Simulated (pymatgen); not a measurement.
# Diffraction lines of BaFe₂S₃

BaFe₂S₃ (space group Cmcm, No. 63), with a = 8.784 Å, b = 11.219 Å and c = 5.286 Å. This is a computed pattern, not a measured one: kinematic X-ray intensities for X-rays of 1 Å from 1° to 30°, with the atoms at rest and neutral spherical atoms. Lines under 1 % of the strongest are left out.

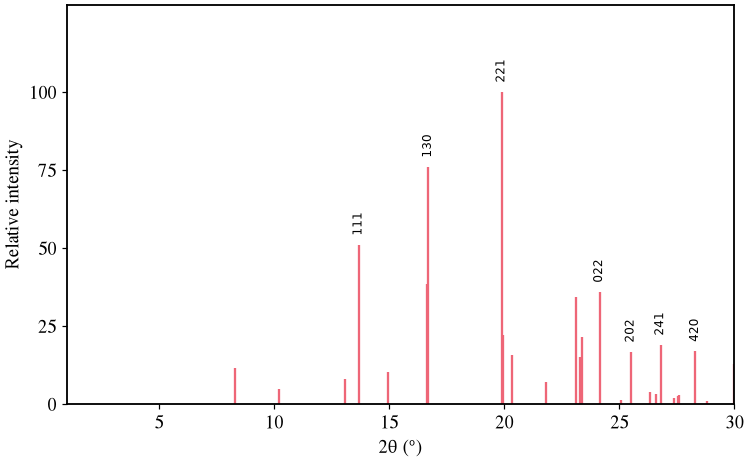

The strongest line is (221) at 2θ = 19.90°, which by Bragg's law belongs to a spacing of 2.894 Å. The next strongest, (130) at 16.71°, reaches 76 % of it. The first line, (110) at 8.29°, comes from the widest-spaced planes that reflect noticeably, 6.916 Å apart. (220) and (130) lie only 0.08° apart near 16.6°, so a laboratory diffractometer would show them as one peak.

The nine strongest lines:

```
2θ (°)  d (Å)  hkl  planes  relative intensity
 13.68  4.200  111       8                  51
 16.63  3.458  220       4                  38
 16.71  3.441  130       4                  76
 19.90  2.894  221       8                 100
 19.97  2.884  131       8                  22
 23.10  2.497  311       8                  34
 23.37  2.469  112       8                  22
 24.14  2.391  022       4                  36
 26.80  2.158  241       8                  19
```

Measured cost: 1.6 s on 1 thread of Arm Neoverse V1, shared host (pymatgen, X-ray powder pattern, BaFe2S3).
